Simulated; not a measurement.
# GaNH3 (doublet): PBE, r2SCAN, PBE0, B3LYP, wB97M-V over vertical spin and charge gaps and displaced geometries, cc-pVDZ

Aim: run GaNH3 (doublet) with these functionals over vertical spin and charge gaps and displaced geometries, and hold them against the top wave-function level at the same points.

Computed with an electronic-structure code, Gaussian basis. Level: cc-pVDZ, all electrons in the functionals.

To be run: PBE, r2SCAN, PBE0, B3LYP, wB97M-V, at charge 0, doublet; charge 0, quartet; charge 1, singlet; charge 1, triplet; displaced geometry v1; displaced geometry v2.

23 further runs of the same task are left out: 2 for a known fault of the program, 8 that didn't finish, 13 set aside as unsound or not needed.

## (1) What is computed

The geometry is a PBE0/def2-TZVP stationary point (not a proven minimum). No spin-orbit coupling is included. The filled d shell of Ga may be among the frozen orbitals whatever the setting's name suggests; the logs give the count.

5 atoms, charge 0, spin multiplicity 2.

Atoms are counted from 1 here; the program's logs count them from 0.

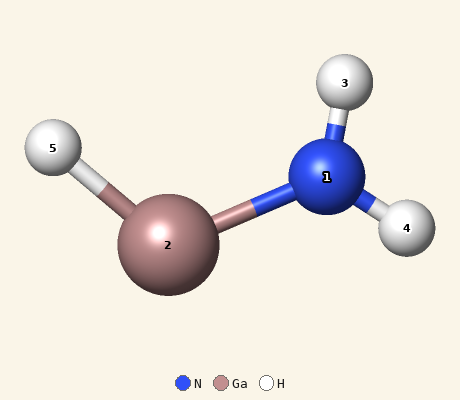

The geometry (nitrogen blue, gallium pink, hydrogen white); atoms are numbered from 1 in the order of the file.

No dispersion term is added; wB97M-V holds VV10 nonlocal correlation. B3LYP takes the VWN-RPA correlation.

The geometry shown and the zero of energy belong to the point charge 0, doublet. The yardstick, UCCSDT(Q), and other wave-function levels (R restricted, U unrestricted, valence and pair active spaces) come from earlier runs.

## (2) PBE, charge 0, doublet

in.yaml

```yaml
crystal:
  periodic: [false, false, false]
  atoms:
    - {symbol: N, position_ang: [0.000000, -0.077978, 1.481722]}
    - {symbol: Ga, position_ang: [0.000000, 0.038326, -0.340129]}
    - {symbol: H, position_ang: [0.000000, -0.949104, 1.989085]}
    - {symbol: H, position_ang: [0.000000, 0.715757, 2.099370]}
    - {symbol: H, position_ang: [0.000000, -1.334192, -1.151029]}
basis:
  gaussian: {orbitals: cc-pVDZ}
magnetization: {spin_polarized: true, initial_magnetization: 1}
hamiltonian: {xc: {name: PBE}}
output: {orbitals: {seedname: orbitals}}
```

The run is started by

```sh
> dft run in.yaml --threads 1 --pin off --events-out ev --progress --plain --max-ram 2393MiB
```

What it wrote, shortened:

```text
Functional definition: PBE
  name "PBE"
  cite "Perdew, Burke & Ernzerhof, Phys. Rev. Lett. 77, 3865 (1996) doi:10.1103/PhysRevLett.77.3865"
  parent pbe
[...]
750 factors; their error is unknown
[...]
mean field -53905.24265411 eV, -1980.9811292527 hartree, gradient 5.2e-5 eV, S^2 0.752786; 0 other end points of the search recorded, 0 dependent functions left out
reference -53905.24268917 eV, -1980.9811305410 hartree; 21, 20 occupied and 35, 36 virtual orbitals, 750 factors
Total energy: -53905.24268917 eV, -1980.9811305410 hartree
```

It took 1.4 s on 1 thread of Arm Neoverse V2, shared host.

From the report: ⟨S²⟩ of the determinant 0.753 (pure doublet: 0.75).

## (3) PBE, charge 0, quartet

Changes to in.yaml since step 2:

```diff
@@ -10,3 +10,3 @@
   gaussian: {orbitals: cc-pVDZ}
-magnetization: {spin_polarized: true, initial_magnetization: 1}
+magnetization: {spin_polarized: true, initial_magnetization: 3}
 hamiltonian: {xc: {name: PBE}}
```

The command is unchanged.

What it wrote, shortened:

```text
Functional definition: PBE
  name "PBE"
  cite "Perdew, Burke & Ernzerhof, Phys. Rev. Lett. 77, 3865 (1996) doi:10.1103/PhysRevLett.77.3865"
  parent pbe
[...]
750 factors; their error is unknown
[...]
mean field -53900.52697514 eV, -1980.8078312469 hartree, gradient 3.1e-6 eV, S^2 3.753451; 13 other end points of the search recorded, 0 dependent functions left out
reference -53900.52701238 eV, -1980.8078326155 hartree; 22, 19 occupied and 34, 37 virtual orbitals, 750 factors
Total energy: -53900.52701238 eV, -1980.8078326155 hartree
```

Run time: 15 s. Hardware: 1 thread of Arm Neoverse V2, shared host.

From the report: ⟨S²⟩ of the determinant 3.753 (pure quartet: 3.75).

From charge 0, doublet: +455.0 kJ/mol.

## (4) PBE, charge 1, singlet

Changes to in.yaml since step 3:

```diff
@@ -10,3 +10,3 @@
   gaussian: {orbitals: cc-pVDZ}
-magnetization: {spin_polarized: true, initial_magnetization: 3}
+total_charge: 1
 hamiltonian: {xc: {name: PBE}}
```

The command is unchanged.

What it wrote, shortened:

```text
Functional definition: PBE
  name "PBE"
  cite "Perdew, Burke & Ernzerhof, Phys. Rev. Lett. 77, 3865 (1996) doi:10.1103/PhysRevLett.77.3865"
  parent pbe
[...]
750 factors; their error is unknown
[...]
mean field -53897.40939269 eV, -1980.6932622051 hartree, gradient 3.1e-5 eV, S^2 0.000000; 3 other end points of the search recorded, 0 dependent functions left out
reference -53897.40942689 eV, -1980.6932634619 hartree; 20, 20 occupied and 36, 36 virtual orbitals, 750 factors
Total energy: -53897.40942689 eV, -1980.6932634619 hartree
```

Run time: 1.8 s. Hardware: 1 thread of Arm Neoverse V2, shared host.

From charge 0, doublet: +755.8 kJ/mol.

## (5) PBE, charge 1, triplet

Changes to in.yaml since step 4:

```diff
@@ -11,2 +11,3 @@
 total_charge: 1
+magnetization: {spin_polarized: true, initial_magnetization: 2}
 hamiltonian: {xc: {name: PBE}}
```

The command is unchanged.

What it wrote, shortened:

```text
Functional definition: PBE
  name "PBE"
  cite "Perdew, Burke & Ernzerhof, Phys. Rev. Lett. 77, 3865 (1996) doi:10.1103/PhysRevLett.77.3865"
  parent pbe
[...]
750 factors; their error is unknown
[...]
mean field -53895.55338742 eV, -1980.6250552696 hartree, gradient 1.8e-5 eV, S^2 2.004100; 4 other end points of the search recorded, 0 dependent functions left out
reference -53895.55342342 eV, -1980.6250565924 hartree; 21, 19 occupied and 35, 37 virtual orbitals, 750 factors
Total energy: -53895.55342342 eV, -1980.6250565924 hartree
```

It took 3.7 s on 1 thread of Arm Neoverse V2, shared host.

From the report: ⟨S²⟩ of the determinant 2.004 (pure triplet: 2.00).

From charge 0, doublet: +934.9 kJ/mol.

## (6) PBE, displaced geometry v1

in.yaml

```yaml
crystal:
  periodic: [false, false, false]
  atoms:
    - {symbol: N, position_ang: [0.001908, -0.065237, 1.492466]}
    - {symbol: Ga, position_ang: [0.001074, 0.034924, -0.340538]}
    - {symbol: H, position_ang: [0.049038, -0.893196, 1.946062]}
    - {symbol: H, position_ang: [-0.053739, 0.708851, 2.086150]}
    - {symbol: H, position_ang: [-0.096123, -1.324919, -1.215739]}
basis:
  gaussian: {orbitals: cc-pVDZ}
magnetization: {spin_polarized: true, initial_magnetization: 1}
hamiltonian: {xc: {name: PBE}}
output: {orbitals: {seedname: orbitals}}
```

Same command.

What it wrote, shortened:

```text
Functional definition: PBE
  name "PBE"
  cite "Perdew, Burke & Ernzerhof, Phys. Rev. Lett. 77, 3865 (1996) doi:10.1103/PhysRevLett.77.3865"
  parent pbe
[...]
750 factors; their error is unknown
[...]
mean field -53905.03858558 eV, -1980.9736298726 hartree, gradient 2.3e-5 eV, S^2 0.752722; 0 other end points of the search recorded, 0 dependent functions left out
reference -53905.03862044 eV, -1980.9736311538 hartree; 21, 20 occupied and 35, 36 virtual orbitals, 750 factors
Total energy: -53905.03862044 eV, -1980.9736311538 hartree
```

It took 1.4 s on 1 thread of Arm Neoverse V2, shared host.

From the report: ⟨S²⟩ of the determinant 0.753 (pure doublet: 0.75).

From charge 0, doublet: +19.7 kJ/mol.

## (7) PBE, displaced geometry v2

in.yaml

```yaml
crystal:
  periodic: [false, false, false]
  atoms:
    - {symbol: N, position_ang: [0.134850, -0.082363, 1.473058]}
    - {symbol: Ga, position_ang: [-0.030024, 0.042315, -0.337200]}
    - {symbol: H, position_ang: [0.046596, -0.977539, 1.983834]}
    - {symbol: H, position_ang: [0.129705, 0.632052, 2.112333]}
    - {symbol: H, position_ang: [0.026646, -1.437030, -1.240949]}
basis:
  gaussian: {orbitals: cc-pVDZ}
magnetization: {spin_polarized: true, initial_magnetization: 1}
hamiltonian: {xc: {name: PBE}}
output: {orbitals: {seedname: orbitals}}
```

Same command.

What it wrote, shortened:

```text
Functional definition: PBE
  name "PBE"
  cite "Perdew, Burke & Ernzerhof, Phys. Rev. Lett. 77, 3865 (1996) doi:10.1103/PhysRevLett.77.3865"
  parent pbe
[...]
750 factors; their error is unknown
[...]
mean field -53905.07511007 eV, -1980.9749721229 hartree, gradient 5.5e-5 eV, S^2 0.753388; 0 other end points of the search recorded, 0 dependent functions left out
reference -53905.07514489 eV, -1980.9749734026 hartree; 21, 20 occupied and 35, 36 virtual orbitals, 750 factors
Total energy: -53905.07514489 eV, -1980.9749734026 hartree
```

It took 1.3 s on 1 thread of Arm Neoverse V2, shared host.

From the report: ⟨S²⟩ of the determinant 0.753 (pure doublet: 0.75).

From charge 0, doublet: +16.2 kJ/mol.

## (8) r2SCAN, charge 0, doublet

in.yaml

```yaml
crystal:
  periodic: [false, false, false]
  atoms:
    - {symbol: N, position_ang: [0.000000, -0.077978, 1.481722]}
    - {symbol: Ga, position_ang: [0.000000, 0.038326, -0.340129]}
    - {symbol: H, position_ang: [0.000000, -0.949104, 1.989085]}
    - {symbol: H, position_ang: [0.000000, 0.715757, 2.099370]}
    - {symbol: H, position_ang: [0.000000, -1.334192, -1.151029]}
basis:
  gaussian: {orbitals: cc-pVDZ}
magnetization: {spin_polarized: true, initial_magnetization: 1}
hamiltonian: {xc: {name: r2SCAN}}
```

Same command.

What it wrote, shortened:

```text
Functional definition: r2SCAN
  name "r2SCAN"
  cite "Furness, Kaplan, Ning, Perdew & Sun, J. Phys. Chem. Lett. 11, 8208 (2020) doi:10.1021/acs.jpclett.0c02405"
  cite "Furness, Kaplan, Ning, Perdew & Sun, J. Phys. Chem. Lett. 11, 9248 (2020) doi:10.1021/acs.jpclett.0c03077"
  parent r2scan
[...]
750 factors; their error is unknown
[...]
mean field -53913.97529481 eV, -1981.3020478793 hartree, gradient 7.8e-6 eV, S^2 0.755421; 0 other end points of the search recorded, 0 dependent functions left out
reference -53913.97530821 eV, -1981.3020483716 hartree; 21, 20 occupied and 35, 36 virtual orbitals, 750 factors
Total energy: -53913.97530821 eV, -1981.3020483716 hartree
```

Run time: 3.2 s. Hardware: 1 thread of Arm Neoverse V2, shared host.

From the report: ⟨S²⟩ of the determinant 0.755 (pure doublet: 0.75).

## (9) r2SCAN, charge 0, quartet

Changes to in.yaml since step 8:

```diff
@@ -10,3 +10,3 @@
   gaussian: {orbitals: cc-pVDZ}
-magnetization: {spin_polarized: true, initial_magnetization: 1}
+magnetization: {spin_polarized: true, initial_magnetization: 3}
 hamiltonian: {xc: {name: r2SCAN}}
```

Same command.

What it wrote, shortened:

```text
Functional definition: r2SCAN
  name "r2SCAN"
  cite "Furness, Kaplan, Ning, Perdew & Sun, J. Phys. Chem. Lett. 11, 8208 (2020) doi:10.1021/acs.jpclett.0c02405"
  cite "Furness, Kaplan, Ning, Perdew & Sun, J. Phys. Chem. Lett. 11, 9248 (2020) doi:10.1021/acs.jpclett.0c03077"
  parent r2scan
[...]
750 factors; their error is unknown
[...]
mean field -53909.54986546 eV, -1981.1394163505 hartree, gradient 4.6e-5 eV, S^2 3.757049; 10 other end points of the search recorded, 0 dependent functions left out
reference -53909.54987897 eV, -1981.1394168468 hartree; 22, 19 occupied and 34, 37 virtual orbitals, 750 factors
Total energy: -53909.54987897 eV, -1981.1394168468 hartree
```

Wall time 16 s (1 thread of Arm Neoverse V2, shared host).

From the report: ⟨S²⟩ of the determinant 3.757 (pure quartet: 3.75).

From charge 0, doublet: +427.0 kJ/mol.

## (10) r2SCAN, charge 1, singlet

Changes to in.yaml since step 9:

```diff
@@ -10,3 +10,3 @@
   gaussian: {orbitals: cc-pVDZ}
-magnetization: {spin_polarized: true, initial_magnetization: 3}
+total_charge: 1
 hamiltonian: {xc: {name: r2SCAN}}
```

Same command.

What it wrote, shortened:

```text
Functional definition: r2SCAN
  name "r2SCAN"
  cite "Furness, Kaplan, Ning, Perdew & Sun, J. Phys. Chem. Lett. 11, 8208 (2020) doi:10.1021/acs.jpclett.0c02405"
  cite "Furness, Kaplan, Ning, Perdew & Sun, J. Phys. Chem. Lett. 11, 9248 (2020) doi:10.1021/acs.jpclett.0c03077"
  parent r2scan
[...]
750 factors; their error is unknown
[...]
mean field -53905.92049367 eV, -1981.0060393972 hartree, gradient 5.3e-5 eV, S^2 0.000000; 3 other end points of the search recorded, 0 dependent functions left out
reference -53905.92050454 eV, -1981.0060397967 hartree; 20, 20 occupied and 36, 36 virtual orbitals, 750 factors
Total energy: -53905.92050454 eV, -1981.0060397967 hartree
```

Wall time 4 s (1 thread of Arm Neoverse V2, shared host).

From charge 0, doublet: +777.2 kJ/mol.

## (11) r2SCAN, charge 1, triplet

Changes to in.yaml since step 10:

```diff
@@ -11,2 +11,3 @@
 total_charge: 1
+magnetization: {spin_polarized: true, initial_magnetization: 2}
 hamiltonian: {xc: {name: r2SCAN}}
```

Same command.

What it wrote, shortened:

```text
Functional definition: r2SCAN
  name "r2SCAN"
  cite "Furness, Kaplan, Ning, Perdew & Sun, J. Phys. Chem. Lett. 11, 8208 (2020) doi:10.1021/acs.jpclett.0c02405"
  cite "Furness, Kaplan, Ning, Perdew & Sun, J. Phys. Chem. Lett. 11, 9248 (2020) doi:10.1021/acs.jpclett.0c03077"
  parent r2scan
[...]
750 factors; their error is unknown
[...]
mean field -53904.45016836 eV, -1980.9520059387 hartree, gradient 7.2e-5 eV, S^2 2.008649; 4 other end points of the search recorded, 0 dependent functions left out
reference -53904.45018147 eV, -1980.9520064205 hartree; 21, 19 occupied and 35, 37 virtual orbitals, 750 factors
Total energy: -53904.45018147 eV, -1980.9520064205 hartree
```

It took 8 s on 1 thread of Arm Neoverse V2, shared host.

From the report: ⟨S²⟩ of the determinant 2.009 (pure triplet: 2.00).

From charge 0, doublet: +919.0 kJ/mol.

## (12) r2SCAN, displaced geometry v1

in.yaml

```yaml
crystal:
  periodic: [false, false, false]
  atoms:
    - {symbol: N, position_ang: [0.001908, -0.065237, 1.492466]}
    - {symbol: Ga, position_ang: [0.001074, 0.034924, -0.340538]}
    - {symbol: H, position_ang: [0.049038, -0.893196, 1.946062]}
    - {symbol: H, position_ang: [-0.053739, 0.708851, 2.086150]}
    - {symbol: H, position_ang: [-0.096123, -1.324919, -1.215739]}
basis:
  gaussian: {orbitals: cc-pVDZ}
magnetization: {spin_polarized: true, initial_magnetization: 1}
hamiltonian: {xc: {name: r2SCAN}}
output: {forces: true}
```

Launched as before.

What it wrote:

```text
Functional definition: r2SCAN
  name "r2SCAN"
  cite "Furness, Kaplan, Ning, Perdew & Sun, J. Phys. Chem. Lett. 11, 8208 (2020) doi:10.1021/acs.jpclett.0c02405"
  cite "Furness, Kaplan, Ning, Perdew & Sun, J. Phys. Chem. Lett. 11, 9248 (2020) doi:10.1021/acs.jpclett.0c03077"
  parent r2scan
  parameter k0 = 0.174
  parameter k1 = 0.065
  parameter a1 = 4.9479
  exchange = r2scan_x(k0 = k0, k1 = k1, a1 = a1)
  correlation = r2scan_c
750 factors; their error is unknown
mean field evaluation 1: about -53905.6450 eV, gradient 4.4e1 eV
mean field evaluation 2: about -53857.5219 eV, gradient 8.6e1 eV
mean field evaluation 4: about -53913.7040 eV, gradient 3.1e0 eV
mean field evaluation 8: about -53913.7870 eV, gradient 9.2e-2 eV
mean field evaluation 16: about -53913.7870 eV, gradient 3.1e-5 eV
mean field -53913.78704879 eV, -1981.2951299655 hartree, gradient 3.2e-5 eV, S^2 0.755391; 0 other end points of the search recorded, 0 dependent functions left out
the calculation of the forces begins
reference -53913.78706220 eV, -1981.2951304583 hartree; 21, 20 occupied and 35, 36 virtual orbitals, 750 factors
Total energy: -53913.78706220 eV, -1981.2951304583 hartree
Atom 0 at     0.001908    -0.065237     1.492466 Å, force    -0.108600     1.854839    -3.397720 eV/Å
Atom 1 at     0.001074     0.034924    -0.340538 Å, force    -0.093417    -0.033669    -0.167846 eV/Å
Atom 2 at     0.049038    -0.893196     1.946062 Å, force     0.156913    -3.498388     2.099880 eV/Å
Atom 3 at    -0.053739     0.708851     2.086150 Å, force    -0.034679     1.478084     1.187354 eV/Å
Atom 4 at    -0.096123    -1.324919    -1.215739 Å, force     0.079783     0.199135     0.278333 eV/Å
Dipole moment:     0.008138     0.010019     0.275915 e Å
```

Wall time 3.9 s (1 thread of Arm Neoverse V2, shared host).

From the report: ⟨S²⟩ of the determinant 0.755 (pure doublet: 0.75).

From charge 0, doublet: +18.2 kJ/mol.

## (13) r2SCAN, displaced geometry v2

in.yaml

```yaml
crystal:
  periodic: [false, false, false]
  atoms:
    - {symbol: N, position_ang: [0.134850, -0.082363, 1.473058]}
    - {symbol: Ga, position_ang: [-0.030024, 0.042315, -0.337200]}
    - {symbol: H, position_ang: [0.046596, -0.977539, 1.983834]}
    - {symbol: H, position_ang: [0.129705, 0.632052, 2.112333]}
    - {symbol: H, position_ang: [0.026646, -1.437030, -1.240949]}
basis:
  gaussian: {orbitals: cc-pVDZ}
magnetization: {spin_polarized: true, initial_magnetization: 1}
hamiltonian: {xc: {name: r2SCAN}}
output: {forces: true}
```

Same command.

What it wrote:

```text
Functional definition: r2SCAN
  name "r2SCAN"
  cite "Furness, Kaplan, Ning, Perdew & Sun, J. Phys. Chem. Lett. 11, 8208 (2020) doi:10.1021/acs.jpclett.0c02405"
  cite "Furness, Kaplan, Ning, Perdew & Sun, J. Phys. Chem. Lett. 11, 9248 (2020) doi:10.1021/acs.jpclett.0c03077"
  parent r2scan
  parameter k0 = 0.174
  parameter k1 = 0.065
  parameter a1 = 4.9479
  exchange = r2scan_x(k0 = k0, k1 = k1, a1 = a1)
  correlation = r2scan_c
750 factors; their error is unknown
mean field evaluation 1: about -53905.9208 eV, gradient 4.3e1 eV
mean field evaluation 2: about -53859.1846 eV, gradient 8.5e1 eV
mean field evaluation 4: about -53913.6757 eV, gradient 3.3e0 eV
mean field evaluation 8: about -53913.7832 eV, gradient 1.1e-1 eV
mean field evaluation 16: about -53913.7833 eV, gradient 4.2e-5 eV
mean field -53913.78329821 eV, -1981.2949921344 hartree, gradient 4.2e-5 eV, S^2 0.757451; 0 other end points of the search recorded, 0 dependent functions left out
the calculation of the forces begins
reference -53913.78331140 eV, -1981.2949926192 hartree; 21, 20 occupied and 35, 36 virtual orbitals, 750 factors
Total energy: -53913.78331140 eV, -1981.2949926192 hartree
Atom 0 at     0.134850    -0.082363     1.473058 Å, force    -0.044545    -3.094360    -1.308009 eV/Å
Atom 1 at    -0.030024     0.042315    -0.337200 Å, force     0.062991    -0.872972    -0.883461 eV/Å
Atom 2 at     0.046596    -0.977539     1.983834 Å, force     0.097995     0.450576    -0.436914 eV/Å
Atom 3 at     0.129705     0.632052     2.112333 Å, force    -0.045627     2.521183     1.933129 eV/Å
Atom 4 at     0.026646    -1.437030    -1.240949 Å, force    -0.070815     0.995574     0.695256 eV/Å
Dipole moment:    -0.040278     0.046245     0.314472 e Å
```

It took 3.9 s on 1 thread of Arm Neoverse V2, shared host.

From the report: ⟨S²⟩ of the determinant 0.757 (pure doublet: 0.75).

From charge 0, doublet: +18.5 kJ/mol.

## (14) PBE0, charge 0, doublet

in.yaml

```yaml
crystal:
  periodic: [false, false, false]
  atoms:
    - {symbol: N, position_ang: [0.000000, -0.077978, 1.481722]}
    - {symbol: Ga, position_ang: [0.000000, 0.038326, -0.340129]}
    - {symbol: H, position_ang: [0.000000, -0.949104, 1.989085]}
    - {symbol: H, position_ang: [0.000000, 0.715757, 2.099370]}
    - {symbol: H, position_ang: [0.000000, -1.334192, -1.151029]}
basis:
  gaussian: {orbitals: cc-pVDZ}
magnetization: {spin_polarized: true, initial_magnetization: 1}
hamiltonian: {xc: {name: PBE0}}
output: {orbitals: {seedname: orbitals}}
```

The command is unchanged.

What it wrote, shortened:

```text
Functional definition: PBE0
  name "PBE0"
  cite "Adamo & Barone, J. Chem. Phys. 110, 6158 (1999) doi:10.1063/1.478522"
  cite "Perdew, Burke & Ernzerhof, Phys. Rev. Lett. 77, 3865 (1996) doi:10.1103/PhysRevLett.77.3865"
  parent pbe
[...]
587 factors; integrals over basis functions are off by at most 1.4e-3 eV
[...]
mean field -53906.48331216 eV, -1981.0267225950 hartree, gradient 7.3e-5 eV, S^2 0.753534; 0 other end points of the search recorded, 0 dependent functions left out
reference -53906.48333836 eV, -1981.0267235581 hartree; 21, 20 occupied and 35, 36 virtual orbitals, 587 factors
Total energy: -53906.48333836 eV, -1981.0267235581 hartree
```

Wall time 1.9 s (1 thread of Arm Neoverse V2, shared host).

From the report: ⟨S²⟩ of the determinant 0.754 (pure doublet: 0.75).

## (15) PBE0, charge 0, quartet

Changes to in.yaml since step 14:

```diff
@@ -10,3 +10,3 @@
   gaussian: {orbitals: cc-pVDZ}
-magnetization: {spin_polarized: true, initial_magnetization: 1}
+magnetization: {spin_polarized: true, initial_magnetization: 3}
 hamiltonian: {xc: {name: PBE0}}
```

Launched as before.

What it wrote, shortened:

```text
Functional definition: PBE0
  name "PBE0"
  cite "Adamo & Barone, J. Chem. Phys. 110, 6158 (1999) doi:10.1063/1.478522"
  cite "Perdew, Burke & Ernzerhof, Phys. Rev. Lett. 77, 3865 (1996) doi:10.1103/PhysRevLett.77.3865"
  parent pbe
[...]
587 factors; integrals over basis functions are off by at most 1.4e-3 eV
[...]
mean field -53901.97218902 eV, -1980.8609418776 hartree, gradient 9.4e-6 eV, S^2 3.754788; 1 other end points of the search recorded, 0 dependent functions left out
reference -53901.97221671 eV, -1980.8609428950 hartree; 22, 19 occupied and 34, 37 virtual orbitals, 587 factors
Total energy: -53901.97221671 eV, -1980.8609428950 hartree
```

It took 2.2 s on 1 thread of Arm Neoverse V2, shared host.

From the report: ⟨S²⟩ of the determinant 3.755 (pure quartet: 3.75).

From charge 0, doublet: +435.3 kJ/mol.

## (16) PBE0, charge 1, singlet

Changes to in.yaml since step 15:

```diff
@@ -10,3 +10,3 @@
   gaussian: {orbitals: cc-pVDZ}
-magnetization: {spin_polarized: true, initial_magnetization: 3}
+total_charge: 1
 hamiltonian: {xc: {name: PBE0}}
```

Same command.

What it wrote, shortened:

```text
Functional definition: PBE0
  name "PBE0"
  cite "Adamo & Barone, J. Chem. Phys. 110, 6158 (1999) doi:10.1063/1.478522"
  cite "Perdew, Burke & Ernzerhof, Phys. Rev. Lett. 77, 3865 (1996) doi:10.1103/PhysRevLett.77.3865"
  parent pbe
[...]
587 factors; integrals over basis functions are off by at most 1.4e-3 eV
[...]
mean field -53898.54199719 eV, -1980.7348846526 hartree, gradient 1.6e-5 eV, S^2 0.000000; 0 other end points of the search recorded, 0 dependent functions left out
reference -53898.54202309 eV, -1980.7348856048 hartree; 20, 20 occupied and 36, 36 virtual orbitals, 587 factors
Total energy: -53898.54202309 eV, -1980.7348856048 hartree
```

Run time: 1.1 s. Hardware: 1 thread of Arm Neoverse V2, shared host.

From charge 0, doublet: +766.2 kJ/mol.

(Continued in part 2 of 3.)
